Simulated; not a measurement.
**Molecular dynamics, with input and output: CH$_{3}$F$_{4}$MoN (part 1 of 3)**

The run: molecular dynamics of CH$_{3}$F$_{4}$MoN. Method and program: RKS revPBE/def2-SVP.

The geometry comes from this level: PBE0-D4/def2-TZVP. Figures and captions count atoms from 1; the log counts them from 0 in places.

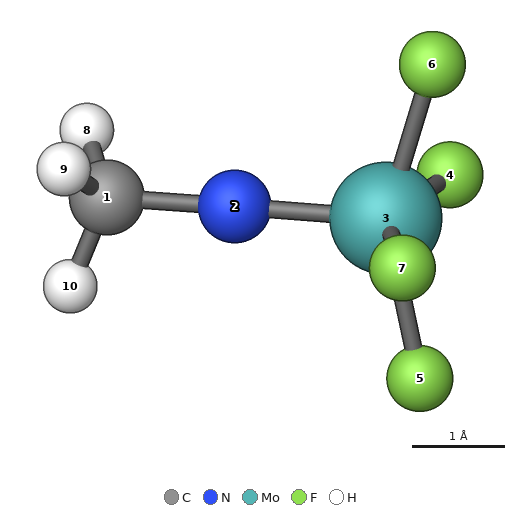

*The starting structure (ball-and-stick view, seen at a tilt; atoms are numbered from 1 in the order of the input). Sticks mark near contacts.*

Bond lengths as drawn: C–H 1.09 Å, C–N 1.41 Å, F–Mo 1.85 Å and Mo–N 1.67 Å.

Summary:

- outcome: finished
- mean temperature over the second half: 344 K
- trajectory: 50 steps, 25 fs
- ensemble: nve
- temperature in the input: 500 K
- time step: 0.5 fs
- potential energy (last step): −15291.6600 eV
- SCF solution under orbital rotations (last step): stable
- largest force (length of the vector) (last step): 1.934 eV/Å
- dipole moment (last step): 4.35 D
- hardware: 4 threads of Arm Neoverse V1, 23 GiB of memory available, shared host
- wall time: 1.7 min (CPU time 6.6 min)
- peak memory: 0.19 GiB

Notes:

So short a trajectory is not equilibrated.

The input:
```yaml
crystal:
  periodic: [false, false, false]
  atoms:
    - {symbol: C, position_ang: [0.414896, -1.710048, -0.056849]}
    - {symbol: N, position_ang: [0.084497, -0.335733, -0.005625]}
    - {symbol: Mo, position_ang: [-0.301371, 1.291314, 0.045032]}
    - {symbol: F, position_ang: [-2.143055, 1.320281, -0.158103]}
    - {symbol: F, position_ang: [-0.205188, 1.824767, -1.726991]}
    - {symbol: F, position_ang: [-0.602922, 1.626775, 1.842472]}
    - {symbol: F, position_ang: [1.334280, 2.131630, 0.274372]}
    - {symbol: H, position_ang: [-0.434307, -2.305271, 0.289150]}
    - {symbol: H, position_ang: [1.278457, -1.904468, 0.584708]}
    - {symbol: H, position_ang: [0.657912, -1.990448, -1.085265]}
basis:
  gaussian: {orbitals: def2-SVP}
hamiltonian: {xc: {name: revPBE}}
md: {timestep: 0.5 fs, n_steps: 50, ensemble: nve, temperature: 500, initial_velocities: maxwell_boltzmann, seed: 788}
```

Command:
```bash
dft run in.yaml --threads 4 --pin off --events-out ev --progress --plain --max-ram 11315MiB
```

Output:
```
Functional definition: revPBE
  name "revPBE"
  cite "Zhang & Yang, Phys. Rev. Lett. 80, 890 (1998) doi:10.1103/PhysRevLett.80.890"
  cite "Perdew, Burke & Ernzerhof, Phys. Rev. Lett. 77, 3865 (1996) doi:10.1103/PhysRevLett.77.3865"
  parameter kappa = 1.245
  parameter beta = 0.06672455060314922
  exchange = pbe_x(kappa = kappa, mu = beta*pi^2/3)
  correlation = pbe_c(beta = beta)
1399 factors; their error is unknown
mean field evaluation 1: about -15273.7684 eV, gradient 9.8e1 eV
mean field evaluation 2: about -14990.4160 eV, gradient 3.1e2 eV
mean field evaluation 4: about -15285.7262 eV, gradient 5.6e1 eV
mean field evaluation 8: about -15291.9062 eV, gradient 1.5e0 eV
mean field evaluation 16: about -15291.8493 eV, gradient 5.8e-3 eV
mean field -15291.84926914 eV, -561.9650954533 hartree, gradient 4.2e-5 eV, S^2 0.000000; 0 other end points of the search recorded, 0 dependent functions left out
the calculation of the forces begins
reference -15291.84936025 eV, -561.9650988014 hartree; 33, 33 occupied and 97, 97 virtual orbitals, 1399 factors
md step     0: t =     0.00 fs  T =   500.0 K  F+E_penalty+E_count = -15291.84926914 eV  E_kin = 0.517040 eV  conserved = -15291.33222915 eV  (33 SCF iters)
these checks for a lower state are left out or cut short: starts, cluster_reference, orbital_swaps, neighbouring_geometries, increment
1399 factors; their error is unknown
mean field -15291.85428111 eV, -561.9652796398 hartree, gradient 2.1e-5 eV, S^2 0.000000; 0 other end points of the search recorded, 0 dependent functions left out
the calculation of the forces begins
reference -15291.85437219 eV, -561.9652829868 hartree; 33, 33 occupied and 97, 97 virtual orbitals, 1399 factors
md step     1: t =     0.50 fs  T =   504.8 K  F+E_penalty+E_count = -15291.85428111 eV  E_kin = 0.521967 eV  conserved = -15291.33231442 eV  (33 SCF iters)
[... from here on the SCF iterations and repeated set-up lines of each step are left out, up to the last step ...]
md step     2: t =     1.00 fs  T =   489.6 K  F+E_penalty+E_count = -15291.83839455 eV  E_kin = 0.506303 eV  conserved = -15291.33209199 eV  (33 SCF iters)
md step     3: t =     1.50 fs  T =   457.4 K  F+E_penalty+E_count = -15291.80464233 eV  E_kin = 0.472956 eV  conserved = -15291.33168651 eV  (34 SCF iters)
md step     4: t =     2.00 fs  T =   413.7 K  F+E_penalty+E_count = -15291.75906432 eV  E_kin = 0.427845 eV  conserved = -15291.33121949 eV  (35 SCF iters)
md step     5: t =     2.50 fs  T =   365.6 K  F+E_penalty+E_count = -15291.70883558 eV  E_kin = 0.378056 eV  conserved = -15291.33077912 eV  (35 SCF iters)
md step     6: t =     3.00 fs  T =   319.5 K  F+E_penalty+E_count = -15291.66084516 eV  E_kin = 0.330425 eV  conserved = -15291.33042014 eV  (34 SCF iters)
md step     7: t =     3.50 fs  T =   281.0 K  F+E_penalty+E_count = -15291.62076995 eV  E_kin = 0.290595 eV  conserved = -15291.33017457 eV  (35 SCF iters)
md step     8: t =     4.00 fs  T =   253.8 K  F+E_penalty+E_count = -15291.59250356 eV  E_kin = 0.262440 eV  conserved = -15291.33006311 eV  (35 SCF iters)
md step     9: t =     4.50 fs  T =   239.5 K  F+E_penalty+E_count = -15291.57779889 eV  E_kin = 0.247700 eV  conserved = -15291.33009871 eV  (35 SCF iters)
md step    10: t =     5.00 fs  T =   237.7 K  F+E_penalty+E_count = -15291.57607093 eV  E_kin = 0.245787 eV  conserved = -15291.33028363 eV  (36 SCF iters)
md step    11: t =     5.50 fs  T =   245.4 K  F+E_penalty+E_count = -15291.58440482 eV  E_kin = 0.253805 eV  conserved = -15291.33060022 eV  (34 SCF iters)
md step    12: t =     6.00 fs  T =   258.1 K  F+E_penalty+E_count = -15291.59790916 eV  E_kin = 0.266912 eV  conserved = -15291.33099669 eV  (35 SCF iters)
md step    13: t =     6.50 fs  T =   270.0 K  F+E_penalty+E_count = -15291.61061724 eV  E_kin = 0.279243 eV  conserved = -15291.33137421 eV  (35 SCF iters)
md step    14: t =     7.00 fs  T =   276.1 K  F+E_penalty+E_count = -15291.61709236 eV  E_kin = 0.285501 eV  conserved = -15291.33159086 eV  (35 SCF iters)
md step    15: t =     7.50 fs  T =   273.8 K  F+E_penalty+E_count = -15291.61461091 eV  E_kin = 0.283105 eV  conserved = -15291.33150572 eV  (35 SCF iters)
md step    16: t =     8.00 fs  T =   265.1 K  F+E_penalty+E_count = -15291.60519356 eV  E_kin = 0.274123 eV  conserved = -15291.33107092 eV  (35 SCF iters)
md step    17: t =     8.50 fs  T =   256.9 K  F+E_penalty+E_count = -15291.59608907 eV  E_kin = 0.265657 eV  conserved = -15291.33043159 eV  (34 SCF iters)
md step    18: t =     9.00 fs  T =   258.6 K  F+E_penalty+E_count = -15291.59737328 eV  E_kin = 0.267458 eV  conserved = -15291.32991572 eV  (35 SCF iters)
md step    19: t =     9.50 fs  T =   277.7 K  F+E_penalty+E_count = -15291.61696601 eV  E_kin = 0.287117 eV  conserved = -15291.32984908 eV  (36 SCF iters)
md step    20: t =    10.00 fs  T =   314.8 K  F+E_penalty+E_count = -15291.65583349 eV  E_kin = 0.325522 eV  conserved = -15291.33031127 eV  (34 SCF iters)
md step    21: t =    10.50 fs  T =   363.4 K  F+E_penalty+E_count = -15291.70683661 eV  E_kin = 0.375762 eV  conserved = -15291.33107466 eV  (36 SCF iters)
md step    22: t =    11.00 fs  T =   412.2 K  F+E_penalty+E_count = -15291.75807221 eV  E_kin = 0.426283 eV  conserved = -15291.33178964 eV  (35 SCF iters)
md step    23: t =    11.50 fs  T =   450.5 K  F+E_penalty+E_count = -15291.79810341 eV  E_kin = 0.465889 eV  conserved = -15291.33221412 eV  (35 SCF iters)
md step    24: t =    12.00 fs  T =   471.4 K  F+E_penalty+E_count = -15291.81975472 eV  E_kin = 0.487460 eV  conserved = -15291.33229465 eV  (35 SCF iters)
md step    25: t =    12.50 fs  T =   472.9 K  F+E_penalty+E_count = -15291.82115441 eV  E_kin = 0.489049 eV  conserved = -15291.33210562 eV  (36 SCF iters)
md step    26: t =    13.00 fs  T =   457.4 K  F+E_penalty+E_count = -15291.80477502 eV  E_kin = 0.473017 eV  conserved = -15291.33175768 eV  (35 SCF iters)
md step    27: t =    13.50 fs  T =   429.8 K  F+E_penalty+E_count = -15291.77578893 eV  E_kin = 0.444443 eV  conserved = -15291.33134554 eV  (36 SCF iters)
md step    28: t =    14.00 fs  T =   396.1 K  F+E_penalty+E_count = -15291.74056085 eV  E_kin = 0.409622 eV  conserved = -15291.33093870 eV  (35 SCF iters)
md step    29: t =    14.50 fs  T =   362.5 K  F+E_penalty+E_count = -15291.70549005 eV  E_kin = 0.374902 eV  conserved = -15291.33058811 eV  (35 SCF iters)
md step    30: t =    15.00 fs  T =   334.4 K  F+E_penalty+E_count = -15291.67613200 eV  E_kin = 0.345797 eV  conserved = -15291.33033538 eV  (35 SCF iters)
md step    31: t =    15.50 fs  T =   315.5 K  F+E_penalty+E_count = -15291.65649146 eV  E_kin = 0.326276 eV  conserved = -15291.33021520 eV  (35 SCF iters)
md step    32: t =    16.00 fs  T =   307.7 K  F+E_penalty+E_count = -15291.64845338 eV  E_kin = 0.318200 eV  conserved = -15291.33025301 eV  (35 SCF iters)
md step    33: t =    16.50 fs  T =   310.4 K  F+E_penalty+E_count = -15291.65139359 eV  E_kin = 0.320936 eV  conserved = -15291.33045726 eV  (35 SCF iters)
md step    34: t =    17.00 fs  T =   320.4 K  F+E_penalty+E_count = -15291.66208604 eV  E_kin = 0.331276 eV  conserved = -15291.33080980 eV  (35 SCF iters)
md step    35: t =    17.50 fs  T =   332.5 K  F+E_penalty+E_count = -15291.67508010 eV  E_kin = 0.343833 eV  conserved = -15291.33124674 eV  (35 SCF iters)
md step    36: t =    18.00 fs  T =   340.5 K  F+E_penalty+E_count = -15291.68378204 eV  E_kin = 0.352133 eV  conserved = -15291.33164953 eV  (35 SCF iters)
md step    37: t =    18.50 fs  T =   339.0 K  F+E_penalty+E_count = -15291.68236684 eV  E_kin = 0.350514 eV  conserved = -15291.33185330 eV  (34 SCF iters)
md step    38: t =    19.00 fs  T =   325.5 K  F+E_penalty+E_count = -15291.66829907 eV  E_kin = 0.336594 eV  conserved = -15291.33170488 eV  (35 SCF iters)
md step    39: t =    19.50 fs  T =   303.0 K  F+E_penalty+E_count = -15291.64452047 eV  E_kin = 0.313347 eV  conserved = -15291.33117369 eV  (34 SCF iters)
md step    40: t =    20.00 fs  T =   279.7 K  F+E_penalty+E_count = -15291.61967114 eV  E_kin = 0.289221 eV  conserved = -15291.33045002 eV  (38 SCF iters)
md step    41: t =    20.50 fs  T =   266.1 K  F+E_penalty+E_count = -15291.60503312 eV  E_kin = 0.275128 eV  conserved = -15291.32990528 eV  (35 SCF iters)
md step    42: t =    21.00 fs  T =   269.9 K  F+E_penalty+E_count = -15291.60895047 eV  E_kin = 0.279087 eV  conserved = -15291.32986369 eV  (35 SCF iters)
md step    43: t =    21.50 fs  T =   291.8 K  F+E_penalty+E_count = -15291.63207056 eV  E_kin = 0.301713 eV  conserved = -15291.33035781 eV  (35 SCF iters)
md step    44: t =    22.00 fs  T =   324.7 K  F+E_penalty+E_count = -15291.66685692 eV  E_kin = 0.335741 eV  conserved = -15291.33111596 eV  (35 SCF iters)
md step    45: t =    22.50 fs  T =   357.6 K  F+E_penalty+E_count = -15291.70155097 eV  E_kin = 0.369766 eV  conserved = -15291.33178537 eV  (35 SCF iters)
md step    46: t =    23.00 fs  T =   380.3 K  F+E_penalty+E_count = -15291.72545402 eV  E_kin = 0.393305 eV  conserved = -15291.33214944 eV  (35 SCF iters)
md step    47: t =    23.50 fs  T =   387.0 K  F+E_penalty+E_count = -15291.73235709 eV  E_kin = 0.400180 eV  conserved = -15291.33217704 eV  (35 SCF iters)
md step    48: t =    24.00 fs  T =   376.5 K  F+E_penalty+E_count = -15291.72124335 eV  E_kin = 0.389295 eV  conserved = -15291.33194880 eV  (36 SCF iters)
md step    49: t =    24.50 fs  T =   351.7 K  F+E_penalty+E_count = -15291.69521409 eV  E_kin = 0.363641 eV  conserved = -15291.33157318 eV  (36 SCF iters)
these checks for a lower state are left out or cut short: starts, cluster_reference, orbital_swaps, neighbouring_geometries, increment
1399 factors; their error is unknown
mean field -15291.65986394 eV, -561.9581349404 hartree, gradient 1.2e-5 eV, S^2 0.000000; 0 other end points of the search recorded, 0 dependent functions left out
the calculation of the forces begins
reference -15291.65995559 eV, -561.9581383085 hartree; 33, 33 occupied and 97, 97 virtual orbitals, 1399 factors
1399 factors; their error is unknown
mean field evaluation 448: about -15291.6599 eV, gradient 7.2e-4 eV
mean field -15291.65986394 eV, -561.9581349404 hartree, gradient 1.4e-5 eV, S^2 0.000000; 1 other end points of the search recorded, 0 dependent functions left out
the calculation of the forces begins
reference -15291.65995559 eV, -561.9581383085 hartree; 33, 33 occupied and 97, 97 virtual orbitals, 1399 factors
md step    50: t =    25.00 fs  T =   317.9 K  F+E_penalty+E_count = -15291.65986394 eV  E_kin = 0.328719 eV  conserved = -15291.33114451 eV  (37 SCF iters)
```

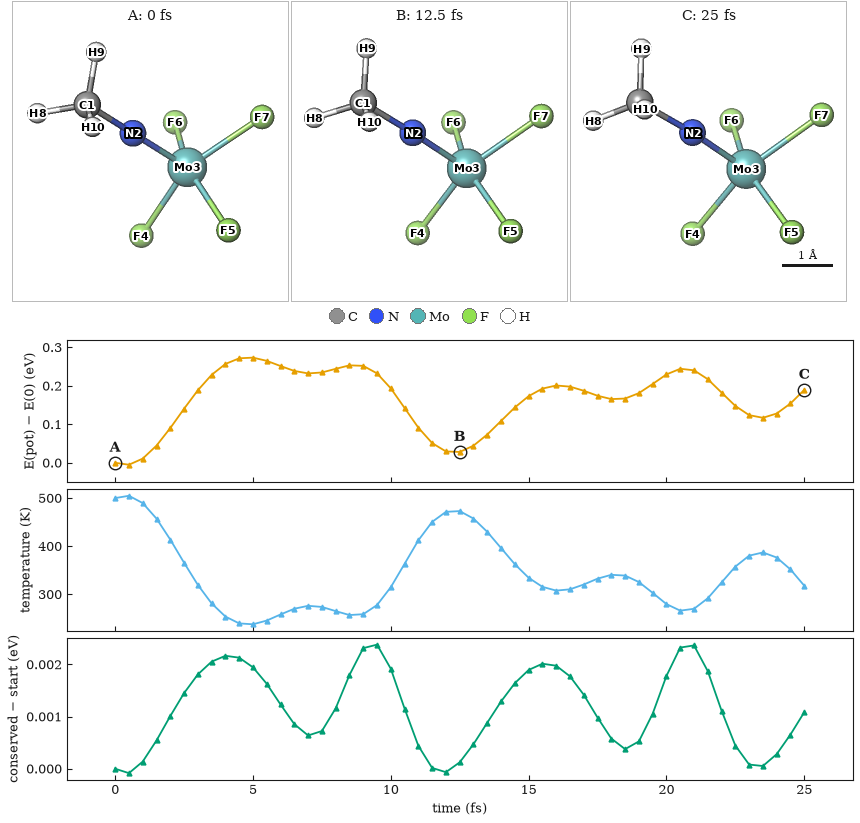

*Frames of the molecular dynamics (ball-and-stick, seen at a tilt) above the curves, on which the letters mark them.*

The trajectory kept here has 51 frames over 25 fs. The temperature starts at 500 K, ranges from 238 to 505 K and averages 344 K over the second half. The potential energy ends 0.189 eV above its first value. The conserved quantity stays within 0.0025 eV. After an unweighted best fit of the last frame on the first, the root-mean-square displacement is 0.18 Å, and H10 has moved furthest (0.32 Å).

```
Total energy: -15291.65995559 eV, -561.9581383085 hartree
Atom 0 at     0.361328    -1.792575     0.024646 Å, force     0.971651     0.616834    -0.151632 eV/Å
Atom 1 at     0.141856    -0.345882    -0.044891 Å, force    -0.116623    -0.453899    -0.412055 eV/Å
Atom 2 at    -0.305459     1.308815     0.010408 Å, force     0.133899    -0.310015     0.701102 eV/Å
Atom 3 at    -2.223996     1.233872    -0.051756 Å, force     1.026143     0.127762    -0.359602 eV/Å
Atom 4 at    -0.151567     1.915245    -1.790828 Å, force    -0.367522    -0.291931     0.768579 eV/Å
Atom 5 at    -0.597423     1.593605     1.888361 Å, force     0.225937    -0.075689    -0.923782 eV/Å
Atom 6 at     1.379979     2.146384     0.311906 Å, force    -0.650110    -0.205054    -0.116162 eV/Å
Atom 7 at    -0.617341    -2.248633     0.264499 Å, force    -0.121534    -0.288398    -0.359597 eV/Å
Atom 8 at     1.001902    -1.963032     0.937763 Å, force    -0.083352    -0.047621    -0.504487 eV/Å
Atom 9 at     0.897844    -2.259656    -0.916791 Å, force    -1.018490     0.928011     1.357637 eV/Å
Dipole moment:     0.166078    -0.888308    -0.065228 e Å
```

Trajectory as extended XYZ (Å, eV, eV/Å), 45 of the 51 frames kept, from step=0 to step=50:
```
10
Properties=species:S:1:pos:R:3:forces:R:3 step=0 time_fs=0.0 energy=-15291.84927 temperature=500.0
C     0.4149   -1.7100   -0.0568   -0.0700   0.2830   0.0129
N     0.0845   -0.3357   -0.0056    0.2942  -1.2317  -0.0364
Mo   -0.3014    1.2913    0.0450   -0.2430   1.0177   0.0332
F    -2.1431    1.3203   -0.1581   -0.8544  -0.0048  -0.0956
F    -0.2052    1.8248   -1.7270    0.0490   0.2306  -0.8264
F    -0.6029    1.6268    1.8425   -0.1364   0.1383   0.8377
F     1.3343    2.1316    0.2744    0.7669   0.3740   0.1061
H    -0.4343   -2.3053    0.2892   -0.4374  -0.3971   0.1822
H     1.2785   -1.9045    0.5847    0.4824  -0.1823   0.3409
H     0.6579   -1.9904   -1.0853    0.1487  -0.2277  -0.5547
10
Properties=species:S:1:pos:R:3:forces:R:3 step=1 time_fs=0.5 energy=-15291.85428 temperature=504.8
C     0.4116   -1.7098   -0.0526    0.3656   0.0358  -0.4812
N     0.0861   -0.3373   -0.0080    0.2828  -1.0239   0.0538
Mo   -0.3021    1.2921    0.0449   -0.1138   0.8361  -0.0766
F    -2.1415    1.3184   -0.1551   -0.9278   0.0018  -0.1156
F    -0.2036    1.8263   -1.7277    0.0366   0.2293  -0.8060
F    -0.6024    1.6253    1.8396   -0.1480   0.1575   0.9324
F     1.3339    2.1310    0.2749    0.7740   0.3867   0.1095
H    -0.4383   -2.3003    0.2998   -0.4385  -0.4285   0.0768
H     1.2818   -1.9244    0.5871    0.2773  -0.0419   0.2389
H     0.6799   -1.9823   -1.0989   -0.1082  -0.1530   0.0681
10
Properties=species:S:1:pos:R:3:forces:R:3 step=2 time_fs=1.0 energy=-15291.83840 temperature=489.6
C     0.4085   -1.7095   -0.0485    0.7749  -0.2223  -0.8742
N     0.0877   -0.3391   -0.0104    0.2668  -0.8095   0.1408
Mo   -0.3028    1.2928    0.0447    0.0171   0.6515  -0.1875
F    -2.1400    1.3165   -0.1520   -0.9980   0.0081  -0.1351
F    -0.2021    1.8279   -1.7286    0.0240   0.2268  -0.7823
F    -0.6019    1.6239    1.8368   -0.1590   0.1761   1.0245
F     1.3336    2.1304    0.2754    0.7778   0.3977   0.1125
H    -0.4434   -2.2963    0.3107   -0.4003  -0.4306  -0.0373
H     1.2858   -1.9445    0.5901    0.0546   0.1050   0.1221
H     0.7016   -1.9745   -1.1124   -0.3580  -0.1029   0.6166
```
